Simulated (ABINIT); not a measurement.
# Run report: MnS, phonon calculation (part 1 of 3)

The run: phonon calculation of MnS (F-43m, 2 atoms in the cell). Method and program: Kohn-Sham DFT of a periodic cell, LDA, DFT+U, JTH PAW LDA v2.0, spin-polarised (ABINIT 10.8.3).

The structure derives from a Materials Project entry.

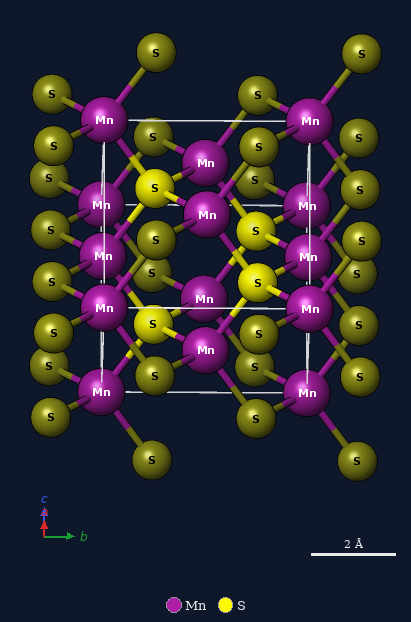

The input geometry (ball-and-stick view of the cell 4 times as large as that of the calculation, set on its symmetry axes, seen at an oblique angle; neighbours outside the cell are drawn fainter).

Input
```
# Datasets
ndtset 2

# Pseudopotentials
pp_dirpath "./"
pseudos "Mn.LDA_PW-JTH.xml, S.LDA_PW-JTH.xml"

# Structure
acell 3*1.0
rprim
     0.0000000000     4.6686712298     4.6686712298
     4.6686712298     0.0000000000     4.6686712298
     4.6686712298     4.6686712298     0.0000000000
ntypat 2
znucl 25 16
natom 2
typat 1 2
chkprim 0
chksymtnons 0
tolsym 1.0e-6
xred
            0.0            0.0            0.0
            3/4            3/4            3/4

# Plane-wave basis
ecut 544.227725 eV
pawecutdg 40.0
ecutsm 0.5

# k points
ngkpt 6 6 6
nshiftk 1
shiftk 0.0 0.0 0.0

# Exchange and correlation
ixc 7

# Bands and occupations
nband 19
occopt 3
tsmear 0.05 eV

# Spin
nsppol 2
spinat
     0.0000000000     0.0000000000     4.0000000000
     0.0000000000     0.0000000000     0.0000000000

# DFT+U
usepawu 2
lpawu 2 -1
upawu 4.0 0.0 eV
jpawu 0.5 0.0 eV

# SCF cycle
nstep 80
npulayit 20

# Output
prteig 0
prtebands 0
prtwf 0
prtden 0
prtpot 0

# Dataset 1: ground state
kptopt1 1
tolvrs1 1.0e-15
prtwf1 1
tolwfr1 1.0e-17
nbdbuf1 3

# Dataset 2: response at q = 0 to atomic displacements
rfphon2 1
rfatpol2 1 2
rfdir2 1 1 1
getwfk2 1
kptopt2 2
nqpt2 1
qpt2 0.0 0.0 0.0
tolvrs2 1.0e-5
```

File mrgddb.in
```
merged_DDB
MnS
2
runo_DS1_DDB
runo_DS2_DDB
```

File anaddb.abi
```
ddb_filepath "merged_DDB"
output_file "anaddb.abo"
outdata_prefix "ana"
asr 1
chneut 0
dipdip 0
dieflag 0
enunit 0
eivec 1
nph1l 1
qph1l 0.0 0.0 0.0 1.0
```

Launch command:
```bash
abinit run.abi > log 2>&1
mrgddb < mrgddb.in > mrgddb.log 2>&1
anaddb anaddb.abi > anaddb.log 2>&1
```

What the program printed
```
.Version 10.8.3 of ABINIT
 DATASET    1 : space group F-4 3 m (#216); Bravais cF (face-center cubic)
================================================================================
 Values of the parameters that define the memory need for DATASET  1.
     intxc =       0    ionmov =       0      iscf =      17    lmnmax =      18
     lnmax =       6     mgfft =      30  mpssoang =       3    mqgrid =    3001
     natom =       2  nloc_mem =       2    nspden =       2   nspinor =       1
    nsppol =       2      nsym =      24    n1xccc =       1    ntypat =       2
    occopt =       3   xclevel =       1
       mpw =         887          nfft =       27000          nkpt =          16
 PAW method is used; the additional fine FFT grid is defined by:
   mgfftf=        40    nfftf =     64000
================================================================================
================================================================================

 DATASET    2 : space group F-4 3 m (#216); Bravais cF (face-center cubic)
================================================================================
 Values of the parameters that define the memory need for DATASET  2 (RF).
     intxc =       0      iscf =       7    lmnmax =      18     lnmax =       6
     mgfft =      30  mpssoang =       3    mqgrid =    3001     natom =       2
  nloc_mem =       2    nspden =       2   nspinor =       1    nsppol =       2
      nsym =      24    n1xccc =       1    ntypat =       2    occopt =       3
   xclevel =       1
      nfft =       27000          nkpt =         112
================================================================================
================================================================================

--------------------------------------------------------------------------------
------------- Echo of variables that govern the present computation ------------
--------------------------------------------------------------------------------
 -outvars: echo values of preprocessed input variables --------
            acell      1.0000000000E+00  1.0000000000E+00  1.0000000000E+00 Bohr
              amu      5.49380500E+01  3.20660000E+01
          chkprim           0
      chksymtnons           0
             ecut      2.00000000E+01 Hartree
           ecutsm      5.00000000E-01 Hartree
           getwfk1          0
           getwfk2          1
             iscf1         17
             iscf2          7
                       outvar_i_n : Printing only first  50 k-points.
              ixc           7
           jdtset        1    2
            jpawu      1.83746611E-02  0.00000000E+00 Hartree
                       outvar_i_n : Printing only first  50 k-points.
           kptopt1          1
           kptopt2          2
         kptrlatt        6    0    0      0    6    0      0    0    6
          kptrlen      3.96149890E+01
            lpawu           2      -1
            natom           2
            nband1         19
            nband2         19
           nbdbuf1          3
           nbdbuf2          2
           ndtset           2
            ngfft          30      30      30
          ngfftdg          40      40      40
             nkpt1         16
             nkpt2        112
         npulayit          20
             nqpt1          0
             nqpt2          1
           nspden           2
           nsppol           2
            nstep          80
             nsym          24
           ntypat           2
                       prtocc : prtvol=0, do not print more k-points.
                       1.000000  1.000000  1.000000  1.000000  1.000000  1.000000
                       1.000000  1.000000  1.000000  1.000000  1.000000  0.000000
                       0.000000  0.000000  0.000000  0.000000  0.000000  0.000000
                       0.000000
                       1.000000  1.000000  1.000000  1.000000  1.000000  1.000000
                       1.000000  1.000000  1.000000  1.000000  1.000000  0.000000
                       0.000000  0.000000  0.000000  0.000000  0.000000  0.000000
                       0.000000
                       1.000000  1.000000  1.000000  1.000000  1.000000  1.000000
                       1.000000  1.000000  1.000000  1.000000  1.000000  0.000000
                       0.000000  0.000000  0.000000  0.000000  0.000000  0.000000
                       0.000000
                       1.000000  1.000000  1.000000  1.000000  1.000000  1.000000
                       1.000000  1.000000  1.000000  1.000000  1.000000  0.000000
                       0.000000  0.000000  0.000000  0.000000  0.000000  0.000000
                       0.000000
                       1.000000  1.000000  1.000000  1.000000  1.000000  1.000000
                       1.000000  1.000000  1.000000  1.000000  1.000000  0.000000
                       0.000000  0.000000  0.000000  0.000000  0.000000  0.000000
                       0.000000
                       1.000000  1.000000  1.000000  1.000000  1.000000  1.000000
                       1.000000  1.000000  1.000000  1.000000  1.000000  0.000000
                       0.000000  0.000000  0.000000  0.000000  0.000000  0.000000
                       0.000000
                       1.000000  1.000000  1.000000  1.000000  1.000000  1.000000
                       1.000000  1.000000  1.000000  1.000000  1.000000  0.000000
                       0.000000  0.000000  0.000000  0.000000  0.000000  0.000000
                       0.000000
                       1.000000  1.000000  1.000000  1.000000  1.000000  1.000000
                       1.000000  1.000000  1.000000  1.000000  1.000000  0.000000
                       0.000000  0.000000  0.000000  0.000000  0.000000  0.000000
                       0.000000
                       1.000000  1.000000  1.000000  1.000000  1.000000  1.000000
                       1.000000  1.000000  1.000000  1.000000  1.000000  0.000000
                       0.000000  0.000000  0.000000  0.000000  0.000000  0.000000
                       0.000000
                       1.000000  1.000000  1.000000  1.000000  1.000000  1.000000
                       1.000000  1.000000  1.000000  1.000000  1.000000  0.000000
                       0.000000  0.000000  0.000000  0.000000  0.000000  0.000000
                       0.000000
                       1.000000  1.000000  1.000000  1.000000  1.000000  1.000000
                       1.000000  1.000000  1.000000  1.000000  1.000000  0.000000
                       0.000000  0.000000  0.000000  0.000000  0.000000  0.000000
                       0.000000
                       1.000000  1.000000  1.000000  1.000000  1.000000  1.000000
                       1.000000  1.000000  1.000000  1.000000  1.000000  0.000000
                       0.000000  0.000000  0.000000  0.000000  0.000000  0.000000
                       0.000000
                       1.000000  1.000000  1.000000  1.000000  1.000000  1.000000
                       1.000000  1.000000  1.000000  1.000000  1.000000  0.000000
                       0.000000  0.000000  0.000000  0.000000  0.000000  0.000000
                       0.000000
                       1.000000  1.000000  1.000000  1.000000  1.000000  1.000000
                       1.000000  1.000000  1.000000  1.000000  1.000000  0.000000
                       0.000000  0.000000  0.000000  0.000000  0.000000  0.000000
                       0.000000
                       1.000000  1.000000  1.000000  1.000000  1.000000  1.000000
                       1.000000  1.000000  1.000000  1.000000  1.000000  0.000000
                       0.000000  0.000000  0.000000  0.000000  0.000000  0.000000
                       0.000000
                       1.000000  1.000000  1.000000  1.000000  1.000000  1.000000
                       1.000000  1.000000  1.000000  1.000000  1.000000  0.000000
                       0.000000  0.000000  0.000000  0.000000  0.000000  0.000000
                       0.000000
                       1.000000  1.000000  1.000000  1.000000  1.000000  1.000000
                       1.000000  1.000000  1.000000  1.000000  1.000000  0.000000
                       0.000000  0.000000  0.000000  0.000000  0.000000  0.000000
                       0.000000
                       1.000000  1.000000  1.000000  1.000000  1.000000  1.000000
                       1.000000  1.000000  1.000000  1.000000  1.000000  0.000000
                       0.000000  0.000000  0.000000  0.000000  0.000000  0.000000
                       0.000000
                       1.000000  1.000000  1.000000  1.000000  1.000000  1.000000
                       1.000000  1.000000  1.000000  1.000000  1.000000  0.000000
                       0.000000  0.000000  0.000000  0.000000  0.000000  0.000000
                       0.000000
                       1.000000  1.000000  1.000000  1.000000  1.000000  1.000000
                       1.000000  1.000000  1.000000  1.000000  1.000000  0.000000
                       0.000000  0.000000  0.000000  0.000000  0.000000  0.000000
                       0.000000
                       1.000000  1.000000  1.000000  1.000000  1.000000  1.000000
                       1.000000  1.000000  1.000000  1.000000  1.000000  0.000000
                       0.000000  0.000000  0.000000  0.000000  0.000000  0.000000
                       0.000000
                       1.000000  1.000000  1.000000  1.000000  1.000000  1.000000
                       1.000000  1.000000  1.000000  1.000000  1.000000  0.000000
                       0.000000  0.000000  0.000000  0.000000  0.000000  0.000000
                       0.000000
                       1.000000  1.000000  1.000000  1.000000  1.000000  1.000000
                       1.000000  1.000000  1.000000  1.000000  1.000000  0.000000
                       0.000000  0.000000  0.000000  0.000000  0.000000  0.000000
                       0.000000
                       1.000000  1.000000  1.000000  1.000000  1.000000  1.000000
                       1.000000  1.000000  1.000000  1.000000  1.000000  0.000000
                       0.000000  0.000000  0.000000  0.000000  0.000000  0.000000
                       0.000000
                       1.000000  1.000000  1.000000  1.000000  1.000000  1.000000
                       1.000000  1.000000  1.000000  1.000000  1.000000  0.000000
                       0.000000  0.000000  0.000000  0.000000  0.000000  0.000000
                       0.000000
                       1.000000  1.000000  1.000000  1.000000  1.000000  1.000000
                       1.000000  1.000000  1.000000  1.000000  1.000000  0.000000
                       0.000000  0.000000  0.000000  0.000000  0.000000  0.000000
                       0.000000
                       1.000000  1.000000  1.000000  1.000000  1.000000  1.000000
                       1.000000  1.000000  1.000000  1.000000  1.000000  0.000000
                       0.000000  0.000000  0.000000  0.000000  0.000000  0.000000
                       0.000000
                       1.000000  1.000000  1.000000  1.000000  1.000000  1.000000
                       1.000000  1.000000  1.000000  1.000000  1.000000  0.000000
                       0.000000  0.000000  0.000000  0.000000  0.000000  0.000000
                       0.000000
                       1.000000  1.000000  1.000000  1.000000  1.000000  1.000000
                       1.000000  1.000000  1.000000  1.000000  1.000000  0.000000
                       0.000000  0.000000  0.000000  0.000000  0.000000  0.000000
                       0.000000
                       1.000000  1.000000  1.000000  1.000000  1.000000  1.000000
                       1.000000  1.000000  1.000000  1.000000  1.000000  0.000000
                       0.000000  0.000000  0.000000  0.000000  0.000000  0.000000
                       0.000000
                       1.000000  1.000000  1.000000  1.000000  1.000000  1.000000
                       1.000000  1.000000  1.000000  1.000000  1.000000  0.000000
                       0.000000  0.000000  0.000000  0.000000  0.000000  0.000000
                       0.000000
                       1.000000  1.000000  1.000000  1.000000  1.000000  1.000000
                       1.000000  1.000000  1.000000  1.000000  1.000000  0.000000
                       0.000000  0.000000  0.000000  0.000000  0.000000  0.000000
                       0.000000
                       1.000000  1.000000  1.000000  1.000000  1.000000  1.000000
                       1.000000  1.000000  1.000000  1.000000  1.000000  0.000000
                       0.000000  0.000000  0.000000  0.000000  0.000000  0.000000
                       0.000000
                       1.000000  1.000000  1.000000  1.000000  1.000000  1.000000
                       1.000000  1.000000  1.000000  1.000000  1.000000  0.000000
                       0.000000  0.000000  0.000000  0.000000  0.000000  0.000000
                       0.000000
                       1.000000  1.000000  1.000000  1.000000  1.000000  1.000000
                       1.000000  1.000000  1.000000  1.000000  1.000000  0.000000
                       0.000000  0.000000  0.000000  0.000000  0.000000  0.000000
                       0.000000
                       1.000000  1.000000  1.000000  1.000000  1.000000  1.000000
                       1.000000  1.000000  1.000000  1.000000  1.000000  0.000000
                       0.000000  0.000000  0.000000  0.000000  0.000000  0.000000
                       0.000000
                       1.000000  1.000000  1.000000  1.000000  1.000000  1.000000
                       1.000000  1.000000  1.000000  1.000000  1.000000  0.000000
                       0.000000  0.000000  0.000000  0.000000  0.000000  0.000000
                       0.000000
                       1.000000  1.000000  1.000000  1.000000  1.000000  1.000000
                       1.000000  1.000000  1.000000  1.000000  1.000000  0.000000
                       0.000000  0.000000  0.000000  0.000000  0.000000  0.000000
                       0.000000
                       1.000000  1.000000  1.000000  1.000000  1.000000  1.000000
                       1.000000  1.000000  1.000000  1.000000  1.000000  0.000000
                       0.000000  0.000000  0.000000  0.000000  0.000000  0.000000
                       0.000000
                       1.000000  1.000000  1.000000  1.000000  1.000000  1.000000
                       1.000000  1.000000  1.000000  1.000000  1.000000  0.000000
                       0.000000  0.000000  0.000000  0.000000  0.000000  0.000000
                       0.000000
                       1.000000  1.000000  1.000000  1.000000  1.000000  1.000000
                       1.000000  1.000000  1.000000  1.000000  1.000000  0.000000
                       0.000000  0.000000  0.000000  0.000000  0.000000  0.000000
                       0.000000
                       1.000000  1.000000  1.000000  1.000000  1.000000  1.000000
                       1.000000  1.000000  1.000000  1.000000  1.000000  0.000000
                       0.000000  0.000000  0.000000  0.000000  0.000000  0.000000
                       0.000000
                       1.000000  1.000000  1.000000  1.000000  1.000000  1.000000
                       1.000000  1.000000  1.000000  1.000000  1.000000  0.000000
                       0.000000  0.000000  0.000000  0.000000  0.000000  0.000000
                       0.000000
```

Timing: the LDA+U phonon run behind this took 4.8 min on one thread of AMD EPYC 7R43 (Zen 3). The host was shared, so the time is rough.
